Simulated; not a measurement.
# V_Li-H2 in LiF (Fm-3m), charge +1

How does the lattice of LiF (Fm-3m) respond to V_Li-H2 at charge +1, and which states lie at the filling edge? The model is a cell of 54 host atoms with 1 Li taken out and 2 H put in.

Calculated with an electronic-structure code; plane-wave PAW DFT, PBEsol; relaxation and single points of a defect supercell at fixed charge in a uniform background.

## 1. Set-up

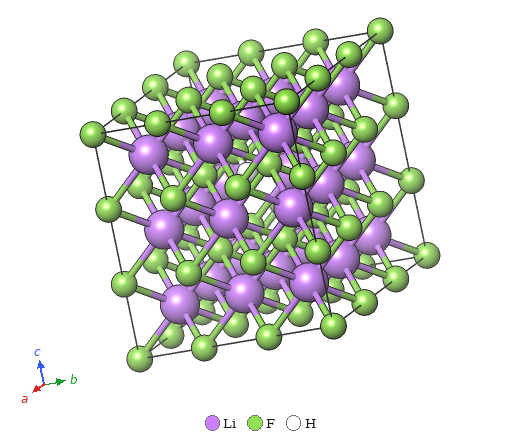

The cell as given, slightly off an axis (lithium purple, fluorine green, hydrogen white). Bonds to atoms that aren't drawn are left out. Some periodic images of atoms are drawn too.

The cell holds 55 atoms: 26 Li, 27 F and 2 H. Its edges and angles: a = 8.499 Å, b = 8.499 Å, c = 8.499 Å, α = 60.0°, β = 60.0°, γ = 60.0°. It derives from LiF (space group Fm-3m). Nearest the centre at fractional (0.667, 0.667, 0.333): H54 at 1.02 Å, H55 at 1.02 Å, F28 at 2.00 Å, F32 at 2.00 Å, F44 at 2.00 Å, F34 at 2.00 Å, F46 at 2.00 Å, F50 at 2.00 Å. The cell carries charge +1.

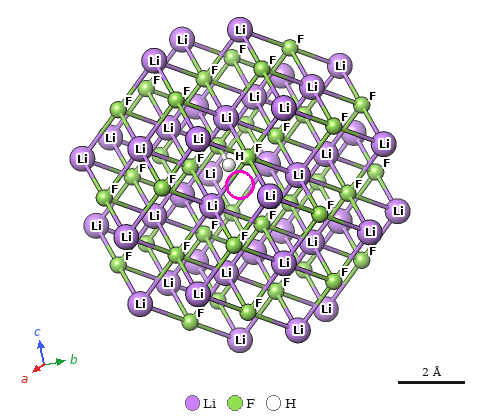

The atoms within 5 Å of the centre. A ring marks the centre wherever it is empty.

Screening for the image-charge correction: ε∞ = 2.09, ε0 = 9.46, from a response run on this crystal (DFPT, PBEsol) at that run's own cell.

The cell's shortest repeat is 8.5 Å.

## 2. Relaxing the atoms, PBEsol

Each atom starts 0.05 Å or so off its site in a random direction: a symmetric start keeps its symmetry, and would miss off-centre moves and Jahn–Teller distortions. Forces are taken at one point at (¼, ¼, ¼). The cell holds 1 electron fewer than the neutral one, with a uniform background that keeps it neutral on the whole.

File qp1.relax/input.yaml:

```yaml
crystal:
  lattice:
    - [0.0, 6.00988155, 6.00988155]
    - [6.00988155, 0.0, 6.00988155]
    - [6.00988155, 6.00988155, 0.0]
  atoms:
    - { symbol: Li, position: [0.0, 0.0, 0.0] }
    - { symbol: F, position: [0.16666667, 0.16666667, 0.16666667] }
    - { symbol: Li, position: [0.0, 0.0, 0.33333333] }
    - { symbol: F, position: [0.16666667, 0.16666667, 0.5] }
    - { symbol: Li, position: [0.0, 0.0, 0.66666667] }
    - { symbol: F, position: [0.16666667, 0.16666667, 0.83333333] }
    - { symbol: Li, position: [0.0, 0.33333333, 0.0] }
    - { symbol: F, position: [0.16666667, 0.5, 0.16666667] }
    - { symbol: Li, position: [0.0, 0.33333333, 0.33333333] }
    - { symbol: F, position: [0.16666667, 0.5, 0.5] }
    - { symbol: Li, position: [0.0, 0.33333333, 0.66666667] }
    - { symbol: F, position: [0.16666667, 0.5, 0.83333333] }
    - { symbol: Li, position: [0.0, 0.66666667, 0.0] }
    - { symbol: F, position: [0.16666667, 0.83333333, 0.16666667] }
    - { symbol: Li, position: [0.0, 0.66666667, 0.33333333] }
    - { symbol: F, position: [0.16666667, 0.83333333, 0.5] }
    - { symbol: Li, position: [0.0, 0.66666667, 0.66666667] }
    - { symbol: F, position: [0.16666667, 0.83333333, 0.83333333] }
    - { symbol: Li, position: [0.33333333, 0.0, 0.0] }
    - { symbol: F, position: [0.5, 0.16666667, 0.16666667] }
    - { symbol: Li, position: [0.33333333, 0.0, 0.33333333] }
    - { symbol: F, position: [0.5, 0.16666667, 0.5] }
    - { symbol: Li, position: [0.33333333, 0.0, 0.66666667] }
    - { symbol: F, position: [0.5, 0.16666667, 0.83333333] }
    - { symbol: Li, position: [0.33333333, 0.33333333, 0.0] }
    - { symbol: F, position: [0.5, 0.5, 0.16666667] }
    - { symbol: Li, position: [0.33333333, 0.33333333, 0.33333333] }
    - { symbol: F, position: [0.5, 0.5, 0.5] }
    - { symbol: Li, position: [0.33333333, 0.33333333, 0.66666667] }
    - { symbol: F, position: [0.5, 0.5, 0.83333333] }
    - { symbol: Li, position: [0.33333333, 0.66666667, 0.0] }
    - { symbol: F, position: [0.5, 0.83333333, 0.16666667] }
    - { symbol: Li, position: [0.33333333, 0.66666667, 0.33333333] }
    - { symbol: F, position: [0.5, 0.83333333, 0.5] }
    - { symbol: Li, position: [0.33333333, 0.66666667, 0.66666667] }
    - { symbol: F, position: [0.5, 0.83333333, 0.83333333] }
    - { symbol: Li, position: [0.66666667, 0.0, 0.0] }
    - { symbol: F, position: [0.83333333, 0.16666667, 0.16666667] }
    - { symbol: Li, position: [0.66666667, 0.0, 0.33333333] }
    - { symbol: F, position: [0.83333333, 0.16666667, 0.5] }
    - { symbol: Li, position: [0.66666667, 0.0, 0.66666667] }
    - { symbol: F, position: [0.83333333, 0.16666667, 0.83333333] }
    - { symbol: Li, position: [0.66666667, 0.33333333, 0.0] }
    - { symbol: F, position: [0.83333333, 0.5, 0.16666667] }
    - { symbol: Li, position: [0.66666667, 0.33333333, 0.33333333] }
    - { symbol: F, position: [0.83333333, 0.5, 0.5] }
    - { symbol: Li, position: [0.66666667, 0.33333333, 0.66666667] }
    - { symbol: F, position: [0.83333333, 0.5, 0.83333333] }
    - { symbol: Li, position: [0.66666667, 0.66666667, 0.0] }
    - { symbol: F, position: [0.83333333, 0.83333333, 0.16666667] }
    - { symbol: F, position: [0.83333333, 0.83333333, 0.5] }
    - { symbol: Li, position: [0.66666667, 0.66666667, 0.66666667] }
    - { symbol: F, position: [0.83333333, 0.83333333, 0.83333333] }
    - { symbol: H, position: [0.581631, 0.581631, 0.418369] }
    - { symbol: H, position: [0.581631, 0.751703, 0.248297] }
  host:
    repeats: [3, 3, 3]
    atoms:
      - { symbol: Li, position: [0.0, 0.0, 0.0] }
      - { symbol: F, position: [0.5, 0.5, 0.5] }
total_charge: 1
basis:
  ecutwfc: 420
  xc_grid: 2
hamiltonian:
  xc: pbesol
  pseudopotentials: { kind: paw, paw: { folder: soft_1 }, xc_functional: pbe }
kpoints:
  mp_grid: { grid: [1, 1, 1], shift: [0.25, 0.25, 0.25] }
scf:
  occupations: { method: fixed }
  max_iter: 100
output:
  forces: true
  charged_corrections:
    epsilon: 2.09
    static_epsilon: 9.46
    defect_position: [0.666667, 0.666667, 0.333333]
relax:
  f_tol: 0.02
  max_steps: 80
  random_displacement: { amplitude: 0.05, seed: 6518 }
checkpoint:
  write: "../qp1.relax.run"
  compress: false
  write_wavefunctions: true
  write_every: 100000
```

The run is started by

```bash
> dft run input.yaml --threads 4 --pin off --max-ram 7536MiB --backend cpu --events-out ev --progress --plain --runs-dir out
```

Numbers of over 12 decimals in the logs are rounded to 6 here.

The program printed:

```text
[... repeated set-up lines and file paths are left out, and long positions are rounded to six places ...]
Engine: dft, aarch64-unknown-linux-gnu
Pseudopotentials: kind: paw
Pseudopotential: Li, paw, valence charge 3, recommended cutoff 420 eV (normal), soft_1/Li.paw
Pseudopotential: F, paw, valence charge 7, recommended cutoff 420 eV (normal), soft_1/F.paw
Pseudopotential: H, paw, valence charge 1, recommended cutoff 420 eV (normal), soft_1/H.paw
Functional definition: PBEsol
  exchange = pbesol_x
  correlation = pbesol_c
Crystal: 55 atoms, lattice volume = 434.138 Å³
Basis set: ecut = 420 eV, 8441 PW (Γ), exchange–correlation on 120×120×120 points (8 copies of the dense FFT grid, shifted against one another)
Bands: 189, of which v1, the nominal top of the filled ones, is band 134 counted from 1 (133 counted from 0)
Symmetry: 1 space group operations
k-points: 1
Non-local potential: Li, projectors of the file, l = 0: 3, l = 1: 2, l = 2: 1
Non-local potential: F, projectors of the file, l = 0: 2, l = 1: 2, l = 2: 1
Non-local potential: H, projectors of the file, l = 0: 2, l = 1: 1
PAW form: soft (Blöchl's): semilocal exchange-correlation on the pseudo side does not see the compensation charge
PAW frozen core: F, regenerated for the run's functional, and the local potential with it (the file was generated under x = pbe(κ = 0.804, μ = 0.219515), c = pbe(β = 0.066725))
PAW one-centre angular grid: Li, 110 points (default); XC on 64 Gauss nodes
PAW one-centre angular grid: F, 110 points (default); XC on 64 Gauss nodes
PAW one-centre angular grid: H, 110 points (default); XC on 64 Gauss nodes
Initial density: superposition of atomic densities (chi_scale 0.1, normalization cell, long waves kept (reshape's long-wave potential 0.13 eV rms))
Initial wavefunctions: pseudopotential atomic-orbital guess
Functional: x = pbesol(κ = 0.804, μ = 0.123457), c = pbesol(β = 0.046)
SCF iter   1: F=—  HF=-27003.715451 eV  |F-HF|=—  |Δ(HF+E_count)|=         —  Δρ=6.32e-2  dr2=1.54e1  ethr=3.10e-3  ⟨swp⟩=5.0  Hψ=575  notcnv=0  defer=48
preconditioner: auto → Resta (q_TF=auto, 2.518 Å⁻¹)  ε∞=2.7  [insulator: Δε(μ)=7.153 eV  Ē_g=19.925 eV  n_scr=112 (ndim 8)  ℏωp=26.2 eV  f_vac=0.000  ε∞_Penn≈2.7]
SCF iter   2: F=—  HF=-27003.322932 eV  |F-HF|=—  |Δ(HF+E_count)|=   3.93e-1  Δρ=3.60e-2  dr2=5.15e0  ethr=3.10e-3  ⟨swp⟩=3.0  Hψ=283  notcnv=0  defer=52
SCF iter   3: F=—  HF=-27003.175262 eV  |F-HF|=—  |Δ(HF+E_count)|=   1.48e-1  Δρ=1.86e-2  dr2=8.47e-1  ethr=1.92e-3  ⟨swp⟩=3.0  Hψ=316  notcnv=0  defer=52
SCF iter   4: F=—  HF=-27002.925659 eV  |F-HF|=—  |Δ(HF+E_count)|=   2.50e-1  Δρ=2.92e-3  dr2=2.75e-2  ethr=3.16e-4  ⟨swp⟩=3.0  Hψ=310  notcnv=0  defer=53
SCF iter   5: F=—  HF=-27002.934697 eV  |F-HF|=—  |Δ(HF+E_count)|=   9.04e-3  Δρ=1.00e-3  dr2=2.50e-3  ethr=1.03e-5  ⟨swp⟩=3.0  Hψ=282  notcnv=0  defer=53
SCF iter   6: F=—  HF=-27002.934866 eV  |F-HF|=—  |Δ(HF+E_count)|=   1.69e-4  Δρ=4.58e-4  dr2=5.37e-4  ethr=9.33e-7  ⟨swp⟩=3.0  Hψ=254  notcnv=0  defer=53
SCF iter   7: F=—  HF=-27002.934789 eV  |F-HF|=—  |Δ(HF+E_count)|=   7.72e-5  Δρ=7.98e-5  dr2=1.93e-5  ethr=2.00e-7  ⟨swp⟩=3.0  Hψ=229  notcnv=0  defer=53
SCF iter   8: F=-27002.934795 eV  HF=-27002.934799 eV  |F-HF|=4.39e-6  |Δ(HF+E_count)|=   1.06e-5  Δρ=5.13e-5  dr2=7.06e-6  ethr=3.73e-9  ⟨swp⟩=4.0  Hψ=542  notcnv=0
SCF 1 converged in 8 iterations: F = -27002.934795 eV  dr2 = 7.06e-6
  greatest PAW one-centre occupation: 1.000 electrons in one spin orbital (limit 2), on the Li atom at site 22 (counted from 0), in its partial waves of l = 0
relax step   1: F+E_penalty+E_count = -27002.93479505 eV  Δ(F+E_penalty+E_count) = +0.000e0 eV  max|allowed force component| = 1.682e0 eV/Å  Δτ_max = 0.0000 Å  (8 SCF iters, dr2 threshold 1.00e-5 eV, accepted)
[... the SCF cycles and remarks between the steps are left out from here to the last step ...]
relax step   2: F+E_penalty+E_count = -27004.51831366 eV  Δ(F+E_penalty+E_count) = -1.584e0 eV  max|allowed force component| = 1.190e0 eV/Å  Δτ_max = 0.1949 Å  (6 SCF iters, dr2 threshold 1.00e-4 eV, accepted)
relax step   3: F+E_penalty+E_count = -27005.47631227 eV  Δ(F+E_penalty+E_count) = -9.580e-1 eV  max|allowed force component| = 8.861e-1 eV/Å  Δτ_max = 0.1956 Å  (6 SCF iters, dr2 threshold 8.86e-5 eV, accepted)
relax step   4: F+E_penalty+E_count = -27005.88630747 eV  Δ(F+E_penalty+E_count) = -4.100e-1 eV  max|allowed force component| = 4.182e-1 eV/Å  Δτ_max = 0.2000 Å  (6 SCF iters, dr2 threshold 1.00e-4 eV, accepted)
relax step   5: F+E_penalty+E_count = -27006.15274195 eV  Δ(F+E_penalty+E_count) = -2.664e-1 eV  max|allowed force component| = 1.687e-1 eV/Å  Δτ_max = 0.2000 Å  (6 SCF iters, dr2 threshold 3.90e-5 eV, accepted)
relax step   6: F+E_penalty+E_count = -27006.17007135 eV  Δ(F+E_penalty+E_count) = -1.733e-2 eV  max|allowed force component| = 8.599e-2 eV/Å  Δτ_max = 0.0455 Å  (6 SCF iters, dr2 threshold 4.63e-6 eV, accepted)
relax step   7: F+E_penalty+E_count = -27006.17148517 eV  Δ(F+E_penalty+E_count) = -1.414e-3 eV  max|allowed force component| = 4.005e-3 eV/Å  Δτ_max = 0.0109 Å  (5 SCF iters, dr2 threshold 1.20e-6 eV, accepted)
iter 1 solved again at ethr=2.66e-10 eV; its pass at ethr=3.10e-3 eV (dr2=7.14e-7 eV) is discarded
SCF iter   1: F=—  HF=-27006.171606 eV  |F-HF|=—  |Δ(HF+E_count)|=         —  Δρ=1.64e-5  dr2=7.14e-7  ethr=2.66e-10  ⟨swp⟩=1.0  Hψ=442  notcnv=0  defer=46
SCF iter   2: F=—  HF=-27006.171486 eV  |F-HF|=—  |Δ(HF+E_count)|=   1.20e-4  Δρ=4.93e-6  dr2=8.06e-8  ethr=3.73e-11  ⟨swp⟩=3.0  Hψ=683  notcnv=0
SCF iter   3: F=-27006.171486 eV  HF=-27006.171486 eV  |F-HF|=7.35e-9  |Δ(HF+E_count)|=   7.06e-9  Δρ=2.35e-6  dr2=2.89e-8  ethr=3.01e-11  ⟨swp⟩=3.0  Hψ=493  notcnv=0
SCF 8 converged in 3 iterations: F = -27006.171486 eV  dr2 = 2.89e-8
relax step   8: F+E_penalty+E_count = -27006.17148556 eV  Δ(F+E_penalty+E_count) = -3.909e-7 eV  max|allowed force component| = 4.004e-3 eV/Å  Δτ_max = 0.0000 Å  (3 SCF iters, accepted)
NSCF: frozen V_eff on 1 k-points
the band table was solved once a step of the walk had ended and its energy, with any forces and stress, was formed, with the checks that follow a solve (909 applications of the Hamiltonian). They found nothing against the state; [...]
SCF converged after 3 iterations
Free energy (F): -27006.171486 eV
Harris-Foulkes:  -27006.171486 eV  (|F-HF|=7.35e-9)
Internal energy: -27006.171486 eV  (E = F + TS)
E sigma→0 (E₀):  -27006.171486 eV
Fermi energy:    0.986009 eV
--- Per-component energies (eV) ---
  E_band       = -3105.107052
  E_kinetic    = 5821.746551
  E_local      = -17568.765711  (includes V_loc(G=0)·N_el)
  E_nonlocal   = 1859.683391
  E_hartree    = 6086.295142
  E_xc         = -2317.168901
  E_vxc        = -2993.409452  (∫ρ·V_xc dr)
  E_paw        = -5942.037410  (= ΣΔE_a)
  E_vpaw       = -2396.977296  (= ΣTr[D̂ρ^β])
  E_aug_tail   = 0.024809  (compensation charges beyond the density's cutoff)
  E_ewald      = -14947.095307
  E_core_change = 1.145952  (= ΣΔE_core)
  E_smearing   = -0.000000  (= −TS)
  E_closure    = 0.000000  (closes the sum)
  E_deformation_potential = 15.548048  (in the stress; not in F)
  Σ components = -27006.171486   (vs F -27006.171486, Δ=0.00e0)
--- Forces (eV/Å), atoms counted from 1 ---
  atom   1  Li    -0.00028367    -0.00031734     0.00081754
  atom   2  F     -0.00040841     0.00048714    -0.00037135
  [... 25 atoms left out ...]
  atom  28  F      0.00045437    -0.00193515    -0.00400083
  [... 3 atoms left out ...]
  atom  32  F     -0.00029343    -0.00349485    -0.00185577
  [... 1 atom left out ...]
  atom  34  F      0.00341730     0.00010901     0.00002837
  atom  35  Li     0.00014404     0.00009065     0.00034912
  [... 8 atoms left out ...]
  atom  44  F     -0.00310832     0.00005565    -0.00008126
  [... 1 atom left out ...]
  atom  46  F      0.00092586     0.00251562     0.00194868
  [... 3 atoms left out ...]
  atom  50  F      0.00135704     0.00111157     0.00253135
  [... 1 atom left out ...]
  atom  52  Li     0.00054823    -0.00047952     0.00022623
  [... 1 atom left out ...]
  atom  54  H      0.00029498    -0.00302083     0.00229945
  atom  55  H      0.00025648     0.00229524    -0.00196967
  max |Σ_I F_I| component: 1.88e-4 eV/Å
--- Charged-cell corrections in eV (Makov–Payne, q = +1.000 e, ε = 9.460) ---
  F (periodic)     = -27006.171486  (uncorrected; the corrections below are reported, never added to it)
  E_corr1          = +0.290309  (monopole, q²α_M/2εL)
  F Makov-Payne    = -27005.881176  (F + E_corr1; no measured alignment; for a localised charge, not one spread in a band: unchecked)
  no potential alignment in this run, which stands beside a crystal: run the host's input off dft write-host-input, and read the two finished runs by dft place-levels (neither reads a slab, a wire or a sheet, whose cell leaves a vacuum)
--- Band table (eV) ---
  k-point 0: bands = ["-39.4498", "-39.4170", "-39.4064", "-39.4052", [... 181 left out ...] "18.2273", "18.4098", "18.4101", "18.5921"]
--- Relaxed structure (8 steps of the walk, 8 accepted, 0 SCFs on fresh bases) ---
  F+E_penalty+E_count = -27006.17148556 eV   max|allowed force component| = 4.004e-3 eV/Å
  atoms:
    - { symbol: Li, position: [0.002017, 0.004785, -0.005242] }
    - { symbol: F, position: [0.172258, 0.158165, 0.165495] }
    [... 25 atoms left out ...]
    - { symbol: F, position: [0.529310, 0.508681, 0.491367] }
    [... 3 atoms left out ...]
    - { symbol: F, position: [0.529243, 0.824329, 0.175760] }
    [... 1 atom left out ...]
    - { symbol: F, position: [0.483268, 0.847510, 0.514595] }
    - { symbol: Li, position: [0.328577, 0.676308, 0.670627] }
    [... 8 atoms left out ...]
    - { symbol: F, position: [0.845208, 0.484942, 0.152020] }
    [... 1 atom left out ...]
    - { symbol: F, position: [0.799405, 0.508062, 0.490886] }
    [... 3 atoms left out ...]
    - { symbol: F, position: [0.799373, 0.823764, 0.175168] }
    [... 1 atom left out ...]
    - { symbol: Li, position: [0.652573, 0.676376, 0.670686] }
    [... 1 atom left out ...]
    - { symbol: H, position: [0.664315, 0.532064, 0.467425] }
    - { symbol: H, position: [0.664265, 0.800344, 0.199155] }
```

Wall time 27 s (4 threads of Arm Neoverse V1, shared host); peak memory 0.79 GiB; 99 s of CPU time.

The steps of the relaxation:

| step | energy less that of the first step (eV) | largest force component (eV/Å) |
| --- | --- | --- |
| 1 | 0.0000 | 1.6823 |
| 2 | -1.5835 | 1.1903 |
| 3 | -2.5415 | 0.8861 |
| 4 | -2.9515 | 0.4182 |
| 5 | -3.2179 | 0.1687 |
| 6 | -3.2353 | 0.0860 |
| 7 | -3.2367 | 0.0040 |
| 8 | -3.2367 | 0.0040 |

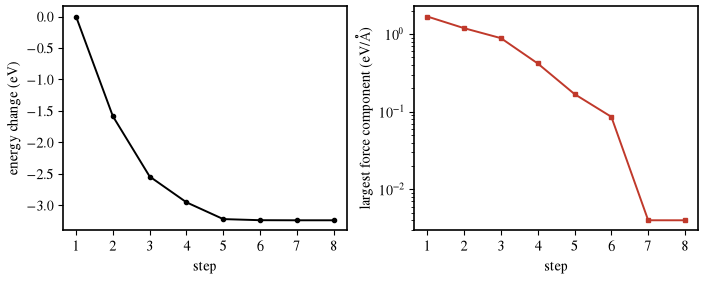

Energy and largest force along the relaxation.

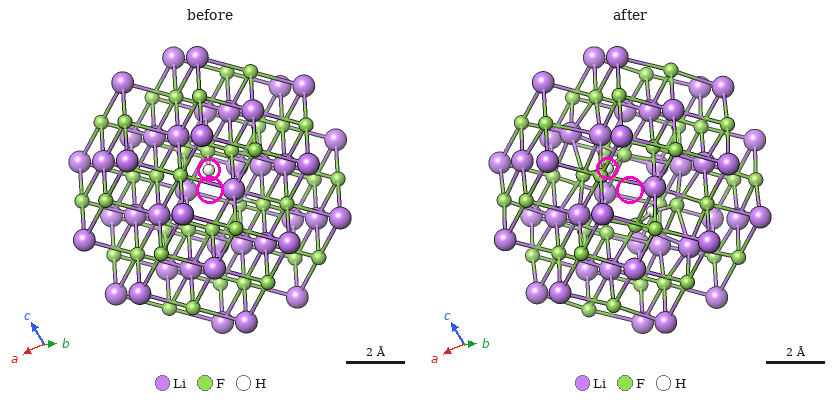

Before and after: the atoms that start within 5 Å of the centre. H54, which moves most, is ringed if it is among them. A ring with no atom in it marks the empty centre.

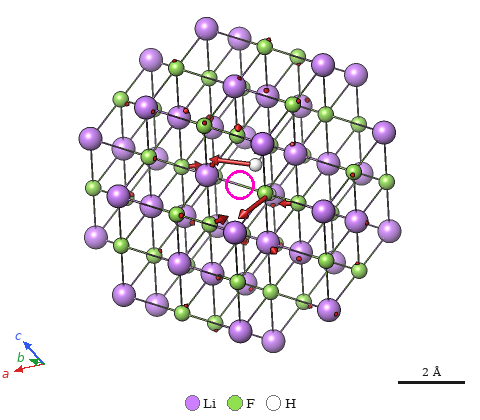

Displacements in the relaxation from the typed sites near the centre, exaggerated, the mean shift taken out; the longest in the cell stands for 0.81 Å. A ring marks the centre wherever it is empty.

The atoms that moved most (Å, from the sites as typed, ahead of the random displacement, the mean shift of all atoms taken out):

| atom | dx | dy | dz | length |
| --- | --- | --- | --- | --- |
| H54 | 0.000 | 0.788 | 0.198 | 0.812 |
| H55 | 0.000 | 0.198 | 0.788 | 0.812 |
| F50 | -0.004 | -0.157 | -0.263 | 0.306 |
| F46 | -0.004 | -0.262 | -0.157 | 0.306 |
| F28 | 0.003 | 0.120 | 0.227 | 0.257 |
| F32 | 0.003 | 0.227 | 0.120 | 0.257 |
| Li37 | 0.000 | -0.160 | 0.123 | 0.201 |
| Li47 | 0.000 | 0.122 | -0.160 | 0.201 |

The largest force component ends at 0.0040 eV/Å, within the tolerance of 0.02 eV/Å. The energy fell by 3.24 eV, counted from the randomly displaced start.

Neighbours of the ideal centre at the end:

| atom | distance (Å) |
| --- | --- |
| H55 | 1.139 |
| H54 | 1.142 |
| F50 | 1.748 |
| F46 | 1.752 |
| F32 | 1.777 |
| F28 | 1.779 |
| F34 | 2.176 |
| F44 | 2.182 |

Neighbours of the added atoms: H54: F28 1.16, F46 1.16, Li47 1.89 Å; H55: F32 1.16, F50 1.16, Li37 1.89 Å.

Among the atoms that came to bonding distance: F50–H55 1.16 Å (from 2.25); F46–H54 1.16 Å (from 2.25).

(Part 1 of 2 ends here.)

[Logs are printed without paths, hosts, clocks, repeated set-up lines and the standing remarks that a program may print on its own settings, such as how far it seeks lower states.]

[Hosts, paths, dates, database ids (printed as entryN), source tags and the programs' standing remarks are cut or masked in the printed files.]

[A defect's name tells the site on which it was built; relaxed atoms can leave that site.]

[For some hosts the program warned that the k-mesh of the response run may be too coarse for force constants and the static dielectric constant; such warnings are not shown here.]
